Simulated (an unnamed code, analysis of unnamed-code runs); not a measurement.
# A hop of Na in NaS (P6_3/mmc), charge +1, part 2 of 4

Wanted: path and barrier of a jump of Na in NaS (P6_3/mmc) at charge +1. The case: Na_i by the interstitialcy path, in a cell of 32 host atoms with 1 Na put in.

unnamed code; plane-wave PAW DFT, PBEsol; nudged elastic band between two relaxed defect structures at fixed charge in a uniform background.

So far: Starting point; Relaxation of the start point, charge +1.

### 3. Relaxation of the end point, charge +1

Level of this step: plane-wave PAW DFT, PBEsol; relaxation of all atoms of a defect supercell at fixed charge in a uniform background (unnamed code).

The end point is relaxed in the same cell and settings, so that the two energies compare.

Input file qp1.end/input.yaml:

```yaml
crystal:
  lattice:
    - [8.91764407, 0.0, 0.0]
    - [-4.45882204, 7.72290631, 0.0]
    - [0.0, 0.0, 10.06536408]
  atoms:
    - { symbol: Na, position: [0.0, 0.0, 0.0] }
    - { symbol: Na, position: [0.0, 0.0, 0.5] }
[... 2 atom lines left out ...]
    - { symbol: S, position: [0.16666667, 0.33333333, 0.6425377] }
[... 2 atom lines left out ...]
    - { symbol: S, position: [0.16666667, 0.33333333, 0.8574623] }
[... 3 atom lines left out ...]
    - { symbol: Na, position: [0.33333333, 0.66666667, 0.75] }
    - { symbol: S, position: [0.16666667, 0.83333333, 0.6425377] }
    - { symbol: S, position: [0.33333333, 0.66666667, 0.1425377] }
[... 1 atom line left out ...]
    - { symbol: S, position: [0.16666667, 0.83333333, 0.8574623] }
[... 3 atom lines left out ...]
    - { symbol: Na, position: [0.83333333, 0.16666667, 0.75] }
    - { symbol: S, position: [0.66666667, 0.33333333, 0.6425377] }
    - { symbol: S, position: [0.83333333, 0.16666667, 0.1425377] }
[... 1 atom line left out ...]
    - { symbol: S, position: [0.66666667, 0.33333333, 0.8574623] }
[... 3 atom lines left out ...]
    - { symbol: Na, position: [0.83333333, 0.66666667, 0.75] }
[... 4 atom lines left out ...]
    - { symbol: Na, position: [0.0, 0.5, 1.0] }
total_charge: 1
basis:
  ecutwfc: 420
  xc_grid: 2
hamiltonian:
  xc: pbesol
kpoints:
  mp_grid: { grid: [1, 1, 1] }
scf:
  occupations: { method: fixed }
  max_iter: 60
output:
  forces: true
relax:
  f_tol: 0.015
  max_steps: 70
  random_displacement: { amplitude: 0.03, seed: 2640 }
```

Run with:

```sh
$ dft run input.yaml --threads 4 --pin off --max-ram 7536MiB --backend cpu --events-out ev --progress --plain --runs-dir out
```

Numbers of over 12 decimals in the logs are rounded to 6 here.

Output:

```text
[...]
Crystal: 33 atoms, lattice volume = 693.203 Å³
Basis set: ecut = 420 eV, 13539 PW (Γ), exchange–correlation on 120×120×144 points (8 copies of the dense FFT grid, shifted against one another)
Bands: 157, of which v1, the nominal top of the filled ones, is band 124 counted from 1 (123 counted from 0)
Symmetry: 1 space group operations
k-points: 1
[...]
SCF iter   1: F=—  HF=-39277.089221 eV  |F-HF|=—  |Δ(HF+E_count)|=         —  Δρ=6.63e-3  dr2=3.56e-1  ethr=1.77e-3  ⟨swp⟩=5.0  Hψ=449  notcnv=0  defer=31
[...]
SCF iter   7: F=-39276.974703 eV  HF=-39276.974701 eV  |F-HF|=2.40e-6  |Δ(HF+E_count)|=   8.01e-6  Δρ=1.27e-5  dr2=1.62e-6  ethr=2.27e-9  ⟨swp⟩=3.0  Hψ=460  notcnv=0
SCF 1 converged in 7 iterations: F = -39276.974703 eV  dr2 = 1.62e-6
[...]
- { symbol: S, position: [0.332444, 0.166839, 0.141455] }
    - { symbol: S, position: [0.332658, 0.167987, 0.359143] }
    - { symbol: S, position: [0.166526, 0.333907, 0.858004] }
    - { symbol: Na, position: [-0.000884, 0.500824, 0.251913] }
    - { symbol: Na, position: [-0.000132, 0.500038, 0.538513] }
    - { symbol: Na, position: [0.176556, 0.855630, 0.250824] }
    - { symbol: Na, position: [0.338176, 0.669687, 0.750831] }
    - { symbol: S, position: [0.166734, 0.833908, 0.643288] }
    - { symbol: S, position: [0.324473, 0.662711, 0.142491] }
    - { symbol: S, position: [0.325918, 0.664858, 0.358658] }
    - { symbol: S, position: [0.165690, 0.833755, 0.857325] }
[...]
- { symbol: Na, position: [0.498641, 0.500325, 0.505246] }
    - { symbol: Na, position: [0.665733, 0.834096, 0.250378] }
    - { symbol: Na, position: [0.830144, 0.669676, 0.750261] }
    - { symbol: S, position: [0.666074, 0.834489, 0.643322] }
    - { symbol: S, position: [0.835922, 0.664019, 0.143042] }
    - { symbol: S, position: [0.836125, 0.663525, 0.359214] }
    - { symbol: S, position: [0.666375, 0.833349, 0.858131] }
    - { symbol: Na, position: [-0.001033, 0.500393, 0.964155] }
[key lines of the parts left out:]
SCF converged after 3 iterations
Free energy (F): -39278.158828 eV
Fermi energy:    4.148994 eV
```

Run time: 9.5 s. Hardware: 4 threads of Intel Xeon Platinum 8259CL at 2.50GHz (Skylake/Cascade Lake), shared host; peak memory 0.69 GiB.

The steps of the relaxation:

```
step  energy less that of the first step (eV)  largest force component (eV/Å)
   1                                   0.0000                          1.8526
   2                                  -0.7981                          1.1048
   3                                  -1.1610                          0.2239
   4                                  -1.1841                          0.0092
   5                                  -1.1841                          0.0092
```

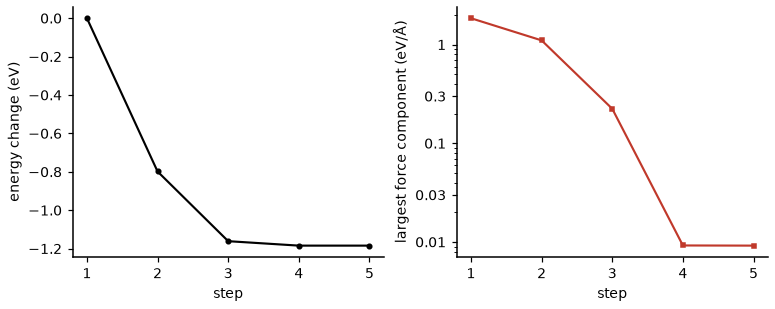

Energy and largest force along the relaxation.

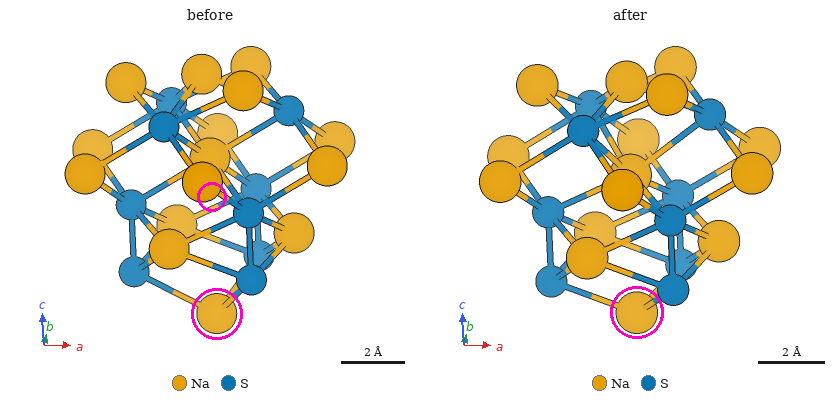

Before and after: the atoms that start within 5 Å of the centre. Na10, which moves most, is ringed if it is among them. A ring with no atom in it marks the middle of the ideal hop.

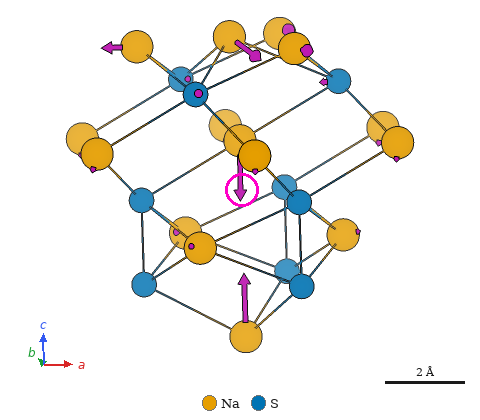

Displacements in the relaxation from the typed sites near the centre, exaggerated, the mean shift taken out; the longest in the cell stands for 0.39 Å. A ring marks the middle of the ideal hop wherever no atom is near it.

The atoms that moved most (Å, from the sites as typed, ahead of the random displacement, the mean shift of all atoms taken out):

```
atom      dx      dy      dz  length
Na10  -0.002   0.001   0.385   0.386
Na33  -0.011   0.004  -0.363   0.363
 Na9   0.277  -0.160  -0.123   0.343
Na11  -0.011   0.173   0.006   0.174
Na19  -0.155  -0.077  -0.001   0.173
 Na3   0.133  -0.077  -0.006   0.154
 S14  -0.062  -0.030  -0.003   0.068
 S22  -0.015   0.064  -0.002   0.065
```

Neighbours of Na33 at the end:

```
atom  distance (Å)
 S16         2.790
 S24         2.790
  S8         2.792
 Na9         2.896
 S14         3.089
 S22         3.090
 S30         3.099
Na20         3.382
Na28         3.384
Na12         3.387
```

This step gave:

- free energy: -39278.1588 eV
- largest move from the ideal geometry of this structure, a common shift of the far atoms taken out: 0.3933 Å

The relaxation gained 1.184 eV and ended with a largest force component of 0.0092 eV/Å. The end lies within 1 meV of the start.

### 4. Nudged elastic band, charge +1

3 movable images are laid between the ends on a pair-potential path, which keeps atoms from colliding in the first guess. Each image feels the true force across the path and a spring force along it. The highest image is set to climb to the top of the path.

This step: plane-wave PAW DFT, PBEsol; nudged elastic band between two relaxed defect structures at fixed charge in a uniform background.

Input file qp1.neb/input.yaml:

```yaml
crystal:
  lattice:
    - [8.91764407, 0.0, 0.0]
    - [-4.45882204, 7.72290631, 0.0]
    - [0.0, 0.0, 10.06536408]
  atoms:
    - { symbol: Na, position: [-0.00073917, -0.00015383, 0.00503313] }
    - { symbol: Na, position: [-0.00068791, -0.001063, 0.49540692] }
    - { symbol: Na, position: [0.16938789, 0.33044737, 0.2500316] }
    - { symbol: Na, position: [0.3334766, 0.16641057, 0.75020957] }
    - { symbol: S, position: [0.16251369, 0.33610087, 0.64218685] }
    - { symbol: S, position: [0.33337979, 0.16633498, 0.14280517] }
    - { symbol: S, position: [0.33332817, 0.16659142, 0.35765297] }
    - { symbol: S, position: [0.16368195, 0.33747072, 0.85835349] }
    - { symbol: Na, position: [-0.000134, 0.49978883, 0.03758201] }
    - { symbol: Na, position: [0.00026935, 0.4998017, 0.46272612] }
    - { symbol: Na, position: [0.16941427, 0.83850014, 0.25027391] }
    - { symbol: Na, position: [0.35477012, 0.67705313, 0.75024123] }
    - { symbol: S, position: [0.16382179, 0.82574579, 0.64215126] }
    - { symbol: S, position: [0.33364715, 0.66603235, 0.14318775] }
    - { symbol: S, position: [0.33399574, 0.6673258, 0.35723159] }
    - { symbol: S, position: [0.16219852, 0.8255758, 0.85830985] }
    - { symbol: Na, position: [0.49982681, -0.00129668, 0.00503587] }
    - { symbol: Na, position: [0.50104445, 0.00011825, 0.49541947] }
    - { symbol: Na, position: [0.66132953, 0.33042467, 0.2502758] }
    - { symbol: Na, position: [0.82279021, 0.14510942, 0.7504144] }
    - { symbol: S, position: [0.67432691, 0.33769674, 0.64210593] }
    - { symbol: S, position: [0.83265302, 0.16600061, 0.14312268] }
    - { symbol: S, position: [0.8336674, 0.16607835, 0.35716746] }
    - { symbol: S, position: [0.67413254, 0.33603297, 0.85827032] }
    - { symbol: Na, position: [0.50090151, 0.500409, 0.00501394] }
    - { symbol: Na, position: [0.50000881, 0.50070774, 0.4953811] }
    - { symbol: Na, position: [0.66674171, 0.83312218, 0.25020686] }
    - { symbol: Na, position: [0.82271499, 0.67713564, 0.75016795] }
    - { symbol: S, position: [0.66676637, 0.83327813, 0.64138274] }
    - { symbol: S, position: [0.83355904, 0.66715651, 0.14324589] }
    - { symbol: S, position: [0.83282014, 0.66614796, 0.35729424] }
    - { symbol: S, position: [0.66668739, 0.8330139, 0.8590891] }
    - { symbol: Na, position: [0.00013148, 0.49976536, 0.75008831] }
total_charge: 1
basis:
  ecutwfc: 420
  xc_grid: 2
hamiltonian:
  xc: pbesol
kpoints:
  mp_grid: { grid: [1, 1, 1] }
scf:
  occupations: { method: fixed }
  max_iter: 60
output:
  forces: true
neb:
  images: 3
  f_tol: 0.03
  climbing: true
  initial_path: idpp
  max_iterations: 45
  order_check: false
  final_atoms:
    - { symbol: Na, position: [0.0017718, 0.00038435, -0.00487442] }
    - { symbol: Na, position: [0.00192311, 0.00050187, 0.50480055] }
[... 2 atom lines left out ...]
    - { symbol: S, position: [0.16790652, 0.33270638, 0.64351738] }
[... 2 atom lines left out ...]
    - { symbol: S, position: [0.1682385, 0.33355881, 0.85754211] }
    - { symbol: Na, position: [0.0008287, 0.50047609, 0.25145124] }
[... 2 atom lines left out ...]
    - { symbol: Na, position: [0.33988863, 0.66933854, 0.75036901] }
    - { symbol: S, position: [0.16844612, 0.83355938, 0.64282633] }
    - { symbol: S, position: [0.32618484, 0.66236316, 0.14202908] }
[... 1 atom line left out ...]
    - { symbol: S, position: [0.16740186, 0.8334066, 0.85686338] }
[... 3 atom lines left out ...]
    - { symbol: Na, position: [0.83186257, 0.1615232, 0.75054498] }
    - { symbol: S, position: [0.66765668, 0.33419182, 0.64308414] }
[... 2 atom lines left out ...]
    - { symbol: S, position: [0.66713021, 0.33234639, 0.85712001] }
[... 3 atom lines left out ...]
    - { symbol: Na, position: [0.83185579, 0.66932808, 0.74979971] }
[... 4 atom lines left out ...]
    - { symbol: Na, position: [0.00067934, 0.5000448, 0.96369337] }
```

Output:

```text
[...]
Warning: neb: disabling space-group detection — the band's intermediate images generally break the endpoint symmetry, so no spatial operation reduces the k-mesh or symmetrises the density, except that a semilocal band can use its path's symmetry ahead of [...]
[...]
parallel-image band execution: 3 concurrent image workers
NEB image 0
Crystal: 33 atoms, lattice volume = 693.203 Å³
Basis set: ecut = 420 eV, 13539 PW (Γ), exchange–correlation on 120×120×144 points (8 copies of the dense FFT grid, shifted against one another)
Bands: 157, of which v1, the nominal top of the filled ones, is band 124 counted from 1 (123 counted from 0)
Symmetry: 1 space group operations
k-points: 1
[...]
SCF iter   1: F=—  HF=-39278.246700 eV  |F-HF|=—  |Δ(HF+E_count)|=         —  Δρ=6.44e-3  dr2=2.63e-1  ethr=1.77e-3  ⟨swp⟩=5.0  Hψ=453  notcnv=0  defer=27
[...]
SCF iter   8: F=-39278.159094 eV  HF=-39278.159094 eV  |F-HF|=5.57e-9  |Δ(HF+E_count)|=   1.85e-7  Δρ=1.44e-6  dr2=2.85e-8  ethr=4.03e-11  ⟨swp⟩=4.0  Hψ=450  notcnv=0
SCF 1 converged in 8 iterations: F = -39278.159094 eV  dr2 = 2.85e-8
[...]
NSCF: frozen V_eff on 1 k-points
NEB image 4
SCF iter   1: F=—  HF=-39278.246457 eV  |F-HF|=—  |Δ(HF+E_count)|=         —  Δρ=6.44e-3  dr2=2.63e-1  ethr=1.77e-3  ⟨swp⟩=5.0  Hψ=449  notcnv=0  defer=30
[...]
SCF iter   9: F=-39278.158828 eV  HF=-39278.158828 eV  |F-HF|=5.41e-9  |Δ(HF+E_count)|=   3.71e-8  Δρ=7.52e-7  dr2=5.36e-9  ethr=4.03e-11  ⟨swp⟩=4.0  Hψ=421  notcnv=0
SCF 2 converged in 9 iterations: F = -39278.158828 eV  dr2 = 5.36e-9
[...]
NEB end point (image 0): max|allowed force component| = 5.417e-3 eV/Å (the criterion of neb.relax_end_points is 1.000e-2)
NEB end point (image 4): max|allowed force component| = 9.160e-3 eV/Å (the criterion of neb.relax_end_points is 1.000e-2)
NEB image 1
SCF iter   1: F=—  HF=-39278.003057 eV  |F-HF|=—  |Δ(HF+E_count)|=         —  Δρ=6.45e-3  dr2=2.62e-1  ethr=1.77e-3  ⟨swp⟩=5.0  Hψ=451  notcnv=0  defer=30
[...]
SCF iter   9: F=-39277.914369 eV  HF=-39277.914369 eV  |F-HF|=4.51e-10  |Δ(HF+E_count)|=   8.17e-8  Δρ=9.50e-7  dr2=1.14e-8  ethr=4.03e-11  ⟨swp⟩=4.0  Hψ=414  notcnv=0
SCF 3 converged in 9 iterations: F = -39277.914369 eV  dr2 = 1.14e-8
NEB image 2
SCF iter   1: F=—  HF=-39277.772661 eV  |F-HF|=—  |Δ(HF+E_count)|=         —  Δρ=6.46e-3  dr2=2.60e-1  ethr=1.77e-3  ⟨swp⟩=5.0  Hψ=450  notcnv=0  defer=31
[...]
SCF iter   8: F=-39277.683081 eV  HF=-39277.683081 eV  |F-HF|=5.49e-8  |Δ(HF+E_count)|=   2.43e-6  Δρ=2.97e-6  dr2=9.13e-8  ethr=4.03e-11  ⟨swp⟩=3.0  Hψ=472  notcnv=0
SCF 4 converged in 8 iterations: F = -39277.683081 eV  dr2 = 9.13e-8
NEB image 3
SCF iter   1: F=—  HF=-39277.992668 eV  |F-HF|=—  |Δ(HF+E_count)|=         —  Δρ=6.45e-3  dr2=2.62e-1  ethr=1.77e-3  ⟨swp⟩=5.0  Hψ=452  notcnv=0  defer=29
[...]
SCF iter   8: F=-39277.903786 eV  HF=-39277.903786 eV  |F-HF|=5.32e-8  |Δ(HF+E_count)|=   2.36e-6  Δρ=3.11e-6  dr2=9.61e-8  ethr=4.03e-11  ⟨swp⟩=2.0  Hψ=471  notcnv=0
SCF 5 converged in 8 iterations: F = -39277.903786 eV  dr2 = 9.61e-8
NEB iter   1: max|band force component| = 7.947e-1 eV/Å  barrier→ = 0.4760 eV  barrier← = 0.4757 eV  Δτ_max = 0.1082 Å  (42 SCF iters)
NEB image 1
[...]
SCF iter   7: F=-39277.982304 eV  HF=-39277.982304 eV  |F-HF|=9.68e-8  |Δ(HF+E_count)|=   4.34e-7  Δρ=3.26e-6  dr2=8.79e-8  ethr=4.03e-11  ⟨swp⟩=3.0  Hψ=575  notcnv=0
SCF 6 converged in 7 iterations: F = -39277.982304 eV  dr2 = 8.79e-8
NEB image 2
[...]
SCF iter   8: F=-39277.798077 eV  HF=-39277.798077 eV  |F-HF|=1.04e-9  |Δ(HF+E_count)|=   1.59e-7  Δρ=1.27e-6  dr2=1.34e-8  ethr=4.03e-11  ⟨swp⟩=4.0  Hψ=431  notcnv=0
SCF 7 converged in 8 iterations: F = -39277.798077 eV  dr2 = 1.34e-8
NEB image 3
[...]
SCF iter   7: F=-39277.981787 eV  HF=-39277.981787 eV  |F-HF|=7.57e-8  |Δ(HF+E_count)|=   8.75e-8  Δρ=3.24e-6  dr2=9.55e-8  ethr=4.03e-11  ⟨swp⟩=3.0  Hψ=594  notcnv=0
SCF 8 converged in 7 iterations: F = -39277.981787 eV  dr2 = 9.55e-8
NEB iter   2: max|band force component| = 2.165e-1 eV/Å  barrier→ = 0.3610 eV  barrier← = 0.3608 eV  CI = image 2  Δτ_max = 0.0477 Å  (22 SCF iters)
NEB image 1
[...]
SCF iter   7: F=-39277.992138 eV  HF=-39277.992138 eV  |F-HF|=5.09e-11  |Δ(HF+E_count)|=   3.42e-8  Δρ=1.52e-6  dr2=2.48e-8  ethr=4.03e-11  ⟨swp⟩=4.0  Hψ=438  notcnv=0
SCF 9 converged in 7 iterations: F = -39277.992138 eV  dr2 = 2.48e-8
NEB image 2
[...]
SCF iter   7: F=-39277.813469 eV  HF=-39277.813469 eV  |F-HF|=6.24e-9  |Δ(HF+E_count)|=   5.24e-8  Δρ=2.08e-6  dr2=4.44e-8  ethr=4.03e-11  ⟨swp⟩=4.0  Hψ=465  notcnv=0
SCF 10 converged in 7 iterations: F = -39277.813469 eV  dr2 = 4.44e-8
NEB image 3
[...]
SCF iter   7: F=-39277.995632 eV  HF=-39277.995632 eV  |F-HF|=1.32e-9  |Δ(HF+E_count)|=   8.14e-8  Δρ=1.90e-6  dr2=4.01e-8  ethr=4.03e-11  ⟨swp⟩=4.0  Hψ=462  notcnv=0
SCF 11 converged in 7 iterations: F = -39277.995632 eV  dr2 = 4.01e-8
NEB iter   3: max|band force component| = 3.398e-2 eV/Å  barrier→ = 0.3456 eV  barrier← = 0.3454 eV  CI = image 2  Δτ_max = 0.0120 Å  (21 SCF iters)
NEB image 1
[...]
SCF iter   6: F=-39277.993384 eV  HF=-39277.993384 eV  |F-HF|=5.19e-9  |Δ(HF+E_count)|=   6.94e-8  Δρ=8.36e-7  dr2=7.49e-9  ethr=4.03e-11  ⟨swp⟩=4.0  Hψ=435  notcnv=0
SCF 12 converged in 6 iterations: F = -39277.993384 eV  dr2 = 7.49e-9
NEB image 2
[...]
SCF iter   6: F=-39277.814918 eV  HF=-39277.814918 eV  |F-HF|=9.36e-9  |Δ(HF+E_count)|=   1.27e-7  Δρ=1.58e-6  dr2=4.08e-8  ethr=4.03e-11  ⟨swp⟩=4.0  Hψ=462  notcnv=0
SCF 13 converged in 6 iterations: F = -39277.814918 eV  dr2 = 4.08e-8
NEB image 3
[...]
SCF iter   6: F=-39277.996942 eV  HF=-39277.996942 eV  |F-HF|=5.50e-9  |Δ(HF+E_count)|=   2.51e-7  Δρ=1.58e-6  dr2=2.92e-8  ethr=4.03e-11  ⟨swp⟩=4.0  Hψ=464  notcnv=0
SCF 14 converged in 6 iterations: F = -39277.996942 eV  dr2 = 2.92e-8
NEB image 1
[...]
NEB image 3
[...]
NEB image 2
[...]
the band table was solved once a step of the walk had ended and its energy, with any forces and stress, was formed, with the checks that follow a solve (763 applications of the Hamiltonian). They found nothing against the state; [...]
NEB iter   4: max|band force component| = 1.235e-2 eV/Å  barrier→ = 0.3442 eV  barrier← = 0.3439 eV  CI = image 2  Δτ_max = 0.0000 Å  (18 SCF iters)
SCF converged after 6 iterations
Free energy (F): -39277.814918 eV
[...]
Internal energy: -39277.814918 eV  (E = F + TS)
E sigma→0 (E₀):  -39277.814918 eV
Fermi energy:    4.145241 eV
[...]
--- Forces (eV/Å), atoms counted from 1 ---
  atom   1  Na    -0.00182104    -0.00016938     0.00234363
  atom   2  Na    -0.00070048    -0.00262069     0.00222263
  [... 2 atoms left out ...]
  atom   5  S      0.00045875     0.00535575    -0.00299060
  [... 2 atoms left out ...]
  atom   8  S     -0.00520373     0.00538662     0.00266055
  atom   9  Na    -0.00158210     0.00168254    -0.00281941
  [... 2 atoms left out ...]
  atom  12  Na    -0.00219402     0.00060795    -0.00045400
  [... 3 atoms left out ...]
  atom  16  S     -0.00019854    -0.00342334    -0.00359920
  [... 3 atoms left out ...]
  atom  20  Na    -0.00036228    -0.00079554     0.00191242
  atom  21  S      0.00076591     0.00535476    -0.00276252
  [... 2 atoms left out ...]
  atom  24  S      0.00296937     0.00363419     0.00160393
  [... 3 atoms left out ...]
  atom  28  Na     0.00149384     0.00057007    -0.00007250
  [... 4 atoms left out ...]
  atom  33  Na    -0.00233935     0.00501180     0.00585576
  max |Σ_I F_I| component: 3.84e-5 eV/Å
--- Band table (eV) ---
[...]
this run last wrote the band of iteration 4 to <dir>
--- NEB band (5 images, 4 band iterations, 103 SCF iterations) ---
  forward barrier  = 0.344176 eV
  backward barrier = 0.343910 eV
  climbing image's point = of an order that was not read
  energies are F+E_penalty+E_count in eV, relative to image 0
  image     s (Å)  Δ vs image 0  max|band force component| (eV/Å)
      0    0.0000      0.000000                                 —
      1    0.7896      0.165710                          8.706e-3
  *   2    1.5792      0.344176                          8.951e-3
      3    2.3750      0.162152                          1.235e-2
      4    3.1708      0.000266                                 —
  climbing-image geometry (image 2):
  cell:  # Å, volume = 693.2029 Å³
    - [8.91764407, 0.0, 0.0]
    - [-4.45882204, 7.72290631, 0.0]
    - [0.0, 0.0, 10.06536408]
  atoms:
    - { symbol: Na, position: [0.000341, 0.000810, 6.941902846775157e-5] }
    - { symbol: Na, position: [0.000753, -0.000678, 0.500015] }
    - { symbol: Na, position: [0.174411, 0.327360, 0.257943] }
    - { symbol: Na, position: [0.333517, 0.164987, 0.743858] }
    - { symbol: S, position: [0.164022, 0.334336, 0.641982] }
    - { symbol: S, position: [0.333466, 0.166241, 0.146275] }
    - { symbol: S, position: [0.334123, 0.168726, 0.362438] }
    - { symbol: S, position: [0.170974, 0.329224, 0.856672] }
    - { symbol: Na, position: [0.001691, 0.505129, 0.141098] }
    - { symbol: Na, position: [0.000435, 0.498386, 0.500430] }
    - { symbol: Na, position: [0.175192, 0.849211, 0.260600] }
    - { symbol: Na, position: [0.348000, 0.672503, 0.741304] }
    - { symbol: S, position: [0.164355, 0.826077, 0.642510] }
    - { symbol: S, position: [0.341330, 0.670479, 0.143708] }
    - { symbol: S, position: [0.328256, 0.664923, 0.358409] }
    - { symbol: S, position: [0.168926, 0.837693, 0.857350] }
    - { symbol: Na, position: [0.500191, -0.000866, 9.769739133543671e-5] }
    - { symbol: Na, position: [0.500605, 0.000486, 0.500234] }
    - { symbol: Na, position: [0.652933, 0.326465, 0.258808] }
    - { symbol: Na, position: [0.826518, 0.151374, 0.740802] }
    - { symbol: S, position: [0.672928, 0.335865, 0.642260] }
    - { symbol: S, position: [0.832088, 0.165065, 0.143398] }
    - { symbol: S, position: [0.836464, 0.171267, 0.358354] }
    - { symbol: S, position: [0.660076, 0.327876, 0.856957] }
    - { symbol: Na, position: [0.500614, 0.499323, 8.098335761539222e-5] }
    - { symbol: Na, position: [0.500621, 0.500484, 0.500050] }
    - { symbol: Na, position: [0.667839, 0.835292, 0.256544] }
    - { symbol: Na, position: [0.826439, 0.672951, 0.741360] }
    - { symbol: S, position: [0.667037, 0.832958, 0.637742] }
    - { symbol: S, position: [0.829796, 0.672534, 0.143509] }
    - { symbol: S, position: [0.837474, 0.663159, 0.358014] }
    - { symbol: S, position: [0.667025, 0.832415, 0.853946] }
    - { symbol: Na, position: [-0.000251, 0.497545, 0.859577] }
```

Wall time 37 s (4 threads); peak memory 1.5 GiB; 2 min of CPU time.

(Part 2 of 4 ends here.)

[Logs are printed without paths, hosts, clocks, repeated set-up lines and the standing remarks that a program may print on its own settings, such as how far it seeks lower states.]

[Hosts, paths, dates, database ids (printed as entryN), source tags and the programs' standing remarks are cut or masked in the printed files.]
